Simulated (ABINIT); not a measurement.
## Quasiparticle gap of CsBr (Pm-3m) in ABINIT

How does a plane-wave GW calculation on CsBr (Pm-3m) run from the first input to the gap?

Method: PBE and many-body steps on it, plane waves, in ABINIT 10.8.3.

The database entry behind the starting cell differs from later determinations by our own check (0.1 to 0.3 % short, probably kX units), so it need not match the best structure at ambient conditions.

**1. The structure**

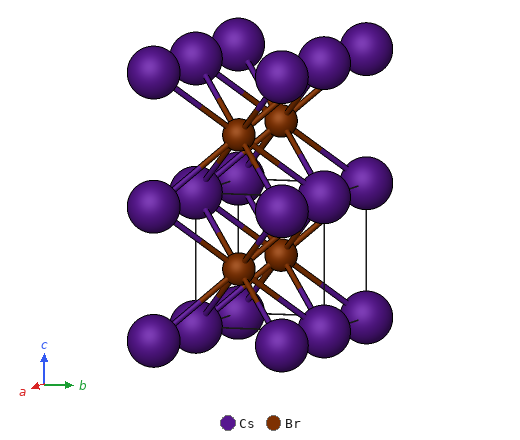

The starting structure, seen slightly off an axis (caesium purple, bromine brown). 2×1×2 cells are drawn. Some periodic images of atoms are drawn too.

The cell and positions come from the Crystallography Open Database and are kept as given unless a step says otherwise. Spin-orbit coupling is left out unless a step names it.

**2. Ground state**

This step: ABINIT 10.8.3; DFT, PBE, plane waves, norm-conserving pseudopotentials.

The ground-state density comes first.

Input file run.abi:

```
acell 3*1.0 Angstrom
rprim 
  4.286000000000 0.000000000000 0.000000000000
  0.000000000000 4.286000000000 0.000000000000
  0.000000000000 0.000000000000 4.286000000000
ntypat 2
znucl 55 35
natom 2
typat 1 2
xred 
  0.000000000000 0.000000000000 0.000000000000
  0.500000000000 0.500000000000 0.500000000000
pp_dirpath "pseudos"
pseudos "Cs.upf, Br.upf"
ecut 19
ngkpt 6 6 6
nshiftk 1
shiftk 0 0 0
kptopt 1
chksymbreak 0
nband 13
occopt 1
tolvrs 1e-10
nstep 60
prtwf 0
optforces 0
optstress 0
indata_prefix "in"
outdata_prefix "out"
tmpdata_prefix "tmp"
```

Run with:

```sh
$ OMP_NUM_THREADS=1 mpirun -n 4 abinit run.abi > log
```

Numbers of over 12 decimals in the logs are rounded to 6 here.

The log of the run:

```text
.Version 10.8.3 of ABINIT. v10.8.2 released Aug 2026.

 Symmetries : space group Pm -3 m (#221); Bravais cP (primitive cubic)
================================================================================
 Values of the parameters that define the memory need of the present run
     intxc =       0    ionmov =       0      iscf =       7    lmnmax =       8
     lnmax =       8     mgfft =      32  mpssoang =       4    mqgrid =    3001
     natom =       2  nloc_mem =       1    nspden =       1   nspinor =       1
    nsppol =       1      nsym =      48    n1xccc =    2501    ntypat =       2
    occopt =       1   xclevel =       2
-    mband =          13        mffmem =           1         mkmem =           5
       mpw =        2120          nfft =       32768          nkpt =          20
================================================================================
  Rough estimation (10% accuracy) of disk space for files :
================================================================================

--------------------------------------------------------------------------------
------------- Echo of variables that govern the present computation ------------
--------------------------------------------------------------------------------
 -outvars: echo values of preprocessed input variables --------
            acell      1.8897261259E+00  1.8897261259E+00  1.8897261259E+00 Bohr

      chksymbreak           0
             ecut      1.90000000E+01 Hartree
-          fftalg         312

              ixc     -101130
              kpt      0.00000000E+00  0.00000000E+00  0.00000000E+00
                       1.66666667E-01  0.00000000E+00  0.00000000E+00
                       3.33333333E-01  0.00000000E+00  0.00000000E+00
                       5.00000000E-01  0.00000000E+00  0.00000000E+00
                       1.66666667E-01  1.66666667E-01  0.00000000E+00
                       3.33333333E-01  1.66666667E-01  0.00000000E+00
                       5.00000000E-01  1.66666667E-01  0.00000000E+00
                       3.33333333E-01  3.33333333E-01  0.00000000E+00
                       5.00000000E-01  3.33333333E-01  0.00000000E+00
   [... 9 further rows ...]
                       5.00000000E-01  5.00000000E-01  3.33333333E-01
                       5.00000000E-01  5.00000000E-01  5.00000000E-01
         kptrlatt        6    0    0      0    6    0      0    0    6
          kptrlen      4.85961971E+01
P           mkmem           5
            natom           2
            nband          13
            ngfft          32      32      32
             nkpt          20
            nstep          60
             nsym          48
           ntypat           2
              occ      2.000000  2.000000  2.000000  2.000000  2.000000  2.000000
                       2.000000  2.000000  0.000000  0.000000  0.000000  0.000000
                       0.000000
        optforces           0
        optstress           0
            prtwf           0
            rprim      4.2860000000E+00  0.0000000000E+00  0.0000000000E+00
[...]
spgroup         221

           tolvrs      1.00000000E-10

             xred      0.0000000000E+00  0.0000000000E+00  0.0000000000E+00
[...]
znucl       55.00000   35.00000

================================================================================

 chkinp: Checking input parameters for consistency.

================================================================================
== DATASET  1 ==================================================================
-   mpi_nproc: 4, omp_nthreads: 1 (-1 if OMP is not activated)

--- !DatasetInfo
iteration_state: {dtset: 1, }
dimensions: {natom: 2, nkpt: 20, mband: 13, nsppol: 1, nspinor: 1, nspden: 1, mpw: 2120, }
cutoff_energies: {ecut:  19.0, pawecutdg:  -1.0, }
electrons: {nelect:   1.60000000E+01, charge:   0.00000000E+00, occopt:   1.00000000E+00, tsmear:   1.00000000E-02, }

 Real(R)+Recip(G) space primitive vectors, cartesian coordinates (Bohr,Bohr^-1):
 R(1)=  8.0993662  0.0000000  0.0000000  G(1)=  0.1234665  0.0000000  0.0000000
 R(2)=  0.0000000  8.0993662  0.0000000  G(2)=  0.0000000  0.1234665  0.0000000
 R(3)=  0.0000000  0.0000000  8.0993662  G(3)=  0.0000000  0.0000000  0.1234665
 Unit cell volume ucvol=  5.3131625E+02 bohr^3
 Angles (23,13,12)=  9.00000000E+01  9.00000000E+01  9.00000000E+01 degrees

 getcut: wavevector=  0.0000  0.0000  0.0000  ngfft=  32  32  32
         ecut(hartree)=     19.000   => boxcut(ratio)=   2.01352

--- Pseudopotential description ------------------------------------------------
- Cs Generated using ONCVPSP code by D. R. Hamann
- 55.00000   9.00000  171031                  znucl, zion, pspdat
12 -101130 3 -1 2414                          pspcod,pspxc,lmax,lloc,mmax
     nproj     2     2     2     2
  pspatm : epsatm=   22.81663564
         --- l  ekb(1:nproj) -->
[...]
pspatm: atomic psp has been read  and splines computed

- Br Generated using ONCVPSP code by D. R. Hamann
- 35.00000   7.00000  171031                  znucl, zion, pspdat
12 -101130 2 -1 1098                          pspcod,pspxc,lmax,lloc,mmax
     nproj     2     2     2     0
  pspatm : epsatm=   11.64859065
         --- l  ekb(1:nproj) -->
[...]
2    2.589748    0.385882
 pspatm: atomic psp has been read  and splines computed

   5.51443621E+02                                ecore*ucvol(ha*bohr**3)
--------------------------------------------------------------------------------

_setup2: Arith. and geom. avg. npw (full set) are    2102.032    2102.007

================================================================================

--- !BeginCycle
iteration_state: {dtset: 1, }
solver: {iscf: 7, nstep: 60, nline: 4, wfoptalg: 0, }
tolerances: {tolvrs: 1.00E-10, }

     iter   Etot(hartree)      deltaE(h)  residm     vres2
 ETOT  1  -39.218000574492    -3.922E+01 3.173E-02 4.995E+01
 ETOT  2  -39.238769411973    -2.077E-02 1.849E-03 1.033E+00
 ETOT  3  -39.238977399909    -2.080E-04 2.454E-03 2.544E-01
 ETOT  4  -39.239014366651    -3.697E-05 2.180E-03 5.474E-03
 ETOT  5  -39.239015105609    -7.390E-07 1.723E-03 1.086E-04
 ETOT  6  -39.239015121802    -1.619E-08 6.649E-04 6.972E-06
 ETOT  7  -39.239015122626    -8.231E-10 2.507E-04 1.429E-07
 ETOT  8  -39.239015122660    -3.446E-11 8.718E-05 1.956E-09
 ETOT  9  -39.239015122662    -1.833E-12 3.300E-05 5.953E-11

 At SCF step    9       vres2   =  5.95E-11 < tolvrs=  1.00E-10 =>converged.

--- !ResultsGS
iteration_state: {dtset: 1, }
comment   : Summary of ground state results
lattice_vectors:
- [  8.0993662,   0.0000000,   0.0000000, ]
- [  0.0000000,   8.0993662,   0.0000000, ]
- [  0.0000000,   0.0000000,   8.0993662, ]
lattice_lengths: [   8.09937,    8.09937,    8.09937, ]
lattice_angles: [ 90.000,  90.000,  90.000, ] # degrees, (23, 13, 12)
lattice_volume:   5.3131625E+02
convergence: {deltae: -1.833E-12, res2:  5.953E-11, residm:  3.300E-05, diffor:  0.000E+00, }
etotal    :  -3.92390151E+01
entropy   :   0.00000000E+00
fermie    :   5.01902092E-02
cartesian_stress_tensor: null
pressure_GPa: null
xred      :
- [  0.0000E+00,   0.0000E+00,   0.0000E+00, Cs]
- [  5.0000E-01,   5.0000E-01,   5.0000E-01, Br]
cartesian_forces: null
force_length_stats: {min: null, max: null, mean: null, }

 Integrated electronic density in atomic spheres:
 ------------------------------------------------
 Atom  Sphere_radius  Integrated_density
    1        2.00000          4.53484597
    2        2.00000          4.27415450
================================================================================

 ----iterations are completed or convergence reached----

 Mean square residual over all n,k,spin=   35.821E-08; max=  33.003E-06
 reduced coordinates (array xred) for    2 atoms
       0.000000000000      0.000000000000      0.000000000000
       0.500000000000      0.500000000000      0.500000000000
 rms dE/dt=  0.0000E+00; max dE/dt=  0.0000E+00; dE/dt below (all hartree)
    1       0.000000000000      0.000000000000      0.000000000000
    2       0.000000000000      0.000000000000      0.000000000000

 cartesian coordinates (angstrom) at end:
    1      0.000000     0.000000     0.000000
    2      2.143000     2.143000     2.143000
 length scales=  1.889726125908  1.889726125908  1.889726125908 bohr
              =  1.000000000000  1.000000000000  1.000000000000 angstroms
 prteigrs : about to open file out_EIG
 Fermi (or HOMO) energy (hartree) =   0.05019   Average Vxc (hartree)=  -0.30060
 Eigenvalues (hartree) for nkpt=  20  k points:
 kpt#   1, nband= 13, wtk=  0.00463, kpt=  0.0000  0.0000  0.0000 (reduced coord)
  -0.67626   -0.40436   -0.18348   -0.18348   -0.18348    0.05019    0.05019    0.05019
   0.21655    0.23134    0.23134    0.38629    0.38629
 prteigrs : prtvol=0 or 1, do not print more k-points.

--- !EnergyTerms
iteration_state     : {dtset: 1, }
comment             : Components of total free energy in Hartree
kinetic             :  9.59035820555039E+00
hartree             :  4.41320230965620E+00
xc                  : -1.21208947219005E+01
Ewald energy        : -2.90079862032438E+01
psp_core            :  1.03788208320150E+00
local_psp           : -1.85936603533746E+01
non_local_psp       :  5.44208355744894E+00
total_energy        : -3.92390151226619E+01
total_energy_eV     : -1.06774799641464E+03
band_energy         : -3.11270047544528E+00

== END DATASET(S) ==============================================================
================================================================================

 -outvars: echo values of variables after computation  --------
           etotal     -3.9239015123E+01
            nband          13
             nkpt          20
          spgroup         221
 [... the other variables as echoed above ...]

 Calculation completed.
```

It took 5.5 s on 4 MPI ranks of Arm Neoverse V1, shared host; peak memory 0.25 GiB.

Numbers from this step:

```yaml
total_energy: -1067.7480 eV
gap: 4.527 eV
k_of_the_valence_top: 0, 0, 0
k_of_the_conduction_bottom: 0, 0, 0
least_direct_gap: 4.527 eV
```

The gap is direct, at Γ.

**3. Bands along the symmetry lines**

The cheap functional maps the bands first; the places of the edges decide which points the dearer methods must see.

Input file run.abi:

```
acell 3*1.0 Angstrom
rprim 
  4.286000000000 0.000000000000 0.000000000000
  0.000000000000 4.286000000000 0.000000000000
  0.000000000000 0.000000000000 4.286000000000
ntypat 2
znucl 55 35
natom 2
typat 1 2
xred 
  0.000000000000 0.000000000000 0.000000000000
  0.500000000000 0.500000000000 0.500000000000
pp_dirpath "pseudos"
pseudos "Cs.upf, Br.upf"
ecut 19
iscf -2
irdden 1
kptopt 0
nkpt 50
kpt 
  0.00000000 0.00000000 0.00000000
  0.00000000 0.06250000 0.00000000
  0.00000000 0.12500000 0.00000000
  0.00000000 0.18750000 0.00000000
  0.00000000 0.25000000 0.00000000
  0.00000000 0.31250000 0.00000000
  0.00000000 0.37500000 0.00000000
  0.00000000 0.43750000 0.00000000
  0.00000000 0.50000000 0.00000000
  0.06250000 0.50000000 0.00000000
  0.12500000 0.50000000 0.00000000
  0.18750000 0.50000000 0.00000000
  0.25000000 0.50000000 0.00000000
  0.31250000 0.50000000 0.00000000
  0.37500000 0.50000000 0.00000000
  0.43750000 0.50000000 0.00000000
  0.50000000 0.50000000 0.00000000
  0.43750000 0.43750000 0.00000000
  0.37500000 0.37500000 0.00000000
  0.31250000 0.31250000 0.00000000
  0.25000000 0.25000000 0.00000000
  0.18750000 0.18750000 0.00000000
  0.12500000 0.12500000 0.00000000
  0.06250000 0.06250000 0.00000000
  0.00000000 0.00000000 0.00000000
  0.06250000 0.06250000 0.06250000
  0.12500000 0.12500000 0.12500000
  0.18750000 0.18750000 0.18750000
  0.25000000 0.25000000 0.25000000
  0.31250000 0.31250000 0.31250000
  0.37500000 0.37500000 0.37500000
  0.43750000 0.43750000 0.43750000
  0.50000000 0.50000000 0.50000000
  0.43750000 0.50000000 0.43750000
  0.37500000 0.50000000 0.37500000
  0.31250000 0.50000000 0.31250000
  0.25000000 0.50000000 0.25000000
  0.18750000 0.50000000 0.18750000
  0.12500000 0.50000000 0.12500000
  0.06250000 0.50000000 0.06250000
  0.00000000 0.50000000 0.00000000
  0.50000000 0.50000000 0.50000000
  0.50000000 0.50000000 0.43750000
  0.50000000 0.50000000 0.37500000
  0.50000000 0.50000000 0.31250000
  0.50000000 0.50000000 0.25000000
  0.50000000 0.50000000 0.18750000
  0.50000000 0.50000000 0.12500000
  0.50000000 0.50000000 0.06250000
  0.50000000 0.50000000 0.00000000
istwfk *1
nband 15
nbdbuf 2
tolwfr 1e-08
nstep 40
prtwf 0
prtvol 0
indata_prefix "in"
outdata_prefix "out"
tmpdata_prefix "tmp"
```

The log of the run:

```text
.Version 10.8.3 of ABINIT. v10.8.2 released Aug 2026.

 Symmetries : space group Pm -3 m (#221); Bravais cP (primitive cubic)
[... echo of the input left out ...]
== DATASET  1 ==================================================================
-   mpi_nproc: 4, omp_nthreads: 1 (-1 if OMP is not activated)

--- !DatasetInfo
iteration_state: {dtset: 1, }
dimensions: {natom: 2, nkpt: 50, mband: 15, nsppol: 1, nspinor: 1, nspden: 1, mpw: 2176, }
cutoff_energies: {ecut:  19.0, pawecutdg:  -1.0, }
electrons: {nelect:   1.60000000E+01, charge:   0.00000000E+00, occopt:   1.00000000E+00, tsmear:   1.00000000E-02, }

 Real(R)+Recip(G) space primitive vectors, cartesian coordinates (Bohr,Bohr^-1):
 R(1)=  8.0993662  0.0000000  0.0000000  G(1)=  0.1234665  0.0000000  0.0000000
 R(2)=  0.0000000  8.0993662  0.0000000  G(2)=  0.0000000  0.1234665  0.0000000
 R(3)=  0.0000000  0.0000000  8.0993662  G(3)=  0.0000000  0.0000000  0.1234665
 Unit cell volume ucvol=  5.3131625E+02 bohr^3
 Angles (23,13,12)=  9.00000000E+01  9.00000000E+01  9.00000000E+01 degrees

 getcut: wavevector=  0.0000  0.0000  0.0000  ngfft=  32  32  32
         ecut(hartree)=     19.000   => boxcut(ratio)=   2.01352

--- Pseudopotential description ------------------------------------------------
- Cs Generated using ONCVPSP code by D. R. Hamann
- 55.00000   9.00000  171031                  znucl, zion, pspdat
12 -101130 3 -1 2414                          pspcod,pspxc,lmax,lloc,mmax
     nproj     2     2     2     2
  pspatm : epsatm=   22.81663564
         --- l  ekb(1:nproj) -->
             0    6.176104    0.756334
             1    6.263084    0.786397
             2    3.737592    0.906929
[...]
pspatm: atomic psp has been read  and splines computed

- Br Generated using ONCVPSP code by D. R. Hamann
- 35.00000   7.00000  171031                  znucl, zion, pspdat
12 -101130 2 -1 1098                          pspcod,pspxc,lmax,lloc,mmax
     nproj     2     2     2     0
  pspatm : epsatm=   11.64859065
         --- l  ekb(1:nproj) -->
[...]
pspatm: atomic psp has been read  and splines computed

--------------------------------------------------------------------------------

================================================================================
 prteigrs : about to open file out_EIG
 Non-SCF case, kpt    1 (  0.00000  0.00000  0.00000), residuals and eigenvalues=
  9.17E-09  6.53E-09  3.83E-09  5.51E-09  7.50E-09  3.40E-09  7.92E-09  7.44E-09
  7.36E-09  4.75E-09  6.63E-09  5.88E-09  7.30E-09  1.58E-08  6.58E-07
 -6.7626E-01 -4.0436E-01 -1.8348E-01 -1.8348E-01 -1.8348E-01  5.0190E-02
  5.0190E-02  5.0190E-02  2.1655E-01  2.3134E-01  2.3134E-01  3.8629E-01
[...]
Non-SCF case, kpt    2 (  0.00000  0.06250  0.00000), residuals and eigenvalues=
  5.90E-09  7.93E-09  9.14E-09  7.10E-09  7.95E-09  8.62E-09  2.59E-09  6.00E-09
[...]
5.92E-09  4.52E-09  7.33E-09  4.57E-09  7.58E-09  5.66E-09  3.73E-09  5.25E-09
  3.30E-09  4.50E-09  8.26E-09  6.19E-09  4.89E-09  7.94E-09  4.68E-07
[...]
Non-SCF case, kpt   49 (  0.50000  0.50000  0.06250), residuals and eigenvalues=
[...]
Non-SCF case, kpt   50 (  0.50000  0.50000  0.00000), residuals and eigenvalues=
[...]
-6.7259E-01 -4.0061E-01 -2.0515E-01 -2.0515E-01 -1.7714E-01  2.9133E-02
  2.9133E-02  5.0045E-02  2.4425E-01  2.5289E-01  3.1652E-01  3.1652E-01
[...]
--- !ResultsGS
iteration_state: {dtset: 1, }
comment   : Summary of ground state results
lattice_vectors:
- [  8.0993662,   0.0000000,   0.0000000, ]
- [  0.0000000,   8.0993662,   0.0000000, ]
- [  0.0000000,   0.0000000,   8.0993662, ]
lattice_lengths: [   8.09937,    8.09937,    8.09937, ]
lattice_angles: [ 90.000,  90.000,  90.000, ] # degrees, (23, 13, 12)
lattice_volume:   5.3131625E+02
convergence: {deltae:  0.000E+00, res2:  0.000E+00, residm:  9.983E-09, diffor:  0.000E+00, }
etotal    :  -3.92390151E+01
entropy   :   0.00000000E+00
fermie    :   5.01902092E-02
cartesian_stress_tensor: null
pressure_GPa: null
xred      :
- [  0.0000E+00,   0.0000E+00,   0.0000E+00, Cs]
- [  5.0000E-01,   5.0000E-01,   5.0000E-01, Br]
cartesian_forces: null
force_length_stats: {min: null, max: null, mean: null, }

 Integrated electronic density in atomic spheres:
 ------------------------------------------------
 Atom  Sphere_radius  Integrated_density
[...]
================================================================================

 ----iterations are completed or convergence reached----

 Mean square residual over all n,k,spin=   66.837E-10; max=  99.833E-10
 reduced coordinates (array xred) for    2 atoms
       0.000000000000      0.000000000000      0.000000000000
       0.500000000000      0.500000000000      0.500000000000

 cartesian coordinates (angstrom) at end:
    1      0.000000     0.000000     0.000000
    2      2.143000     2.143000     2.143000
 length scales=  1.889726125908  1.889726125908  1.889726125908 bohr
              =  1.000000000000  1.000000000000  1.000000000000 angstroms
 prteigrs : about to open file out_EIG
 Eigenvalues (hartree) for nkpt=  50  k points:
 kpt#   1, nband= 15, wtk=  1.00000, kpt=  0.0000  0.0000  0.0000 (reduced coord)
[...]
kpt#   2, nband= 15, wtk=  1.00000, kpt=  0.0000  0.0625  0.0000 (reduced coord)
[...]
kpt#   3, nband= 15, wtk=  1.00000, kpt=  0.0000  0.1250  0.0000 (reduced coord)
[...]
kpt#  49, nband= 15, wtk=  1.00000, kpt=  0.5000  0.5000  0.0625 (reduced coord)
  -0.67253   -0.40051   -0.20490   -0.20490   -0.17802    0.02827    0.02827    0.04791
   0.24782    0.25680    0.31729    0.31729    0.45469    0.45474    0.46237
 kpt#  50, nband= 15, wtk=  1.00000, kpt=  0.5000  0.5000  0.0000 (reduced coord)
  -0.67259   -0.40061   -0.20515   -0.20515   -0.17714    0.02913    0.02913    0.05005
   0.24425    0.25289    0.31652    0.31652    0.45661    0.45661    0.46181

== END DATASET(S) ==============================================================
================================================================================

 -outvars: echo values of variables after computation  --------
            nband          15
             nkpt          50
          spgroup         221
 [... the other variables as echoed above ...]

 Calculation completed.
```

Wall time 7.9 s (4 MPI ranks); peak memory 0.25 GiB; 31 s of CPU time.

This step gave:

```
gap                        : 4.527 eV
k of the valence top       : 0, 0, 0
k of the conduction bottom : 0, 0, 0
least direct gap           : 4.527 eV
```

The gap is 4.527 eV, as in the run before at this level.

The electronic bands at the labelled points (eV, zero at the top of the highest filled band; v1 is the highest filled band, c1 the lowest empty one):

```
    point     v4     v3     v2     v1    c1    c2    c3    c4
        Γ  -6.36   0.00   0.00   0.00  4.53  4.93  4.93  9.15
        X  -6.25  -1.32  -0.21  -0.21  5.94  7.32  7.78  8.19
        M  -6.19  -0.57  -0.57   0.00  5.28  5.52  7.25  7.25
        Γ  -6.36   0.00   0.00   0.00  4.53  4.93  4.93  9.15
        R  -6.76  -1.17  -1.17  -1.17  8.34  8.34  8.34  9.17
        X  -6.25  -1.32  -0.21  -0.21  5.94  7.32  7.78  8.19
jump to R  -6.76  -1.17  -1.17  -1.17  8.34  8.34  8.34  9.17
        M  -6.19  -0.57  -0.57   0.00  5.28  5.52  7.25  7.25
```

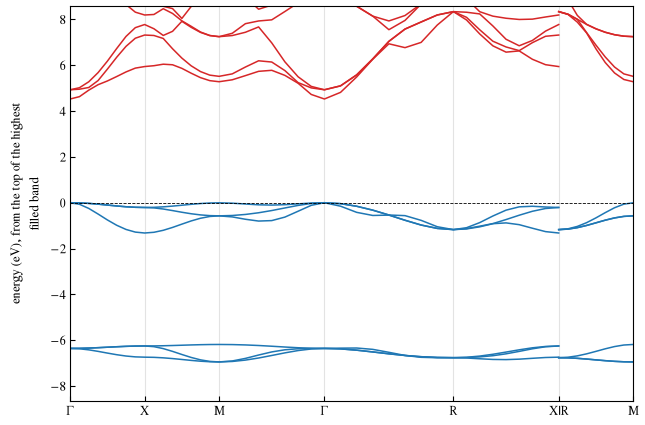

Electronic bands along the path; lines of filled and empty bands in two colours.

(Part 1 of 2 ends here.)

[Paths, hosts, dates, memory and timing lines, banners, echoed tables and standing remarks are left out of the program output.]

[Logs are printed without paths, hosts, clocks, repeated set-up lines and the standing remarks that a program may print on its own settings, such as how far it seeks lower states.]

[Runs of the session that timed out or met a known fault of the program may be left out.]

[Hosts, paths, dates, database ids (printed as entryN), source tags and the programs' standing remarks are cut or masked in the printed files.]

[G0W0 gaps are taken among the corrected bands and points alone; a level outside them can change the order at an edge.]

[Where the unnamed code stands beside ABINIT at settings called matched, ABINIT's density can come from a denser mesh and the files from another edition; pairs whose starting gaps differed by over 0.03 eV were left out, so agreement reads better than it is.]
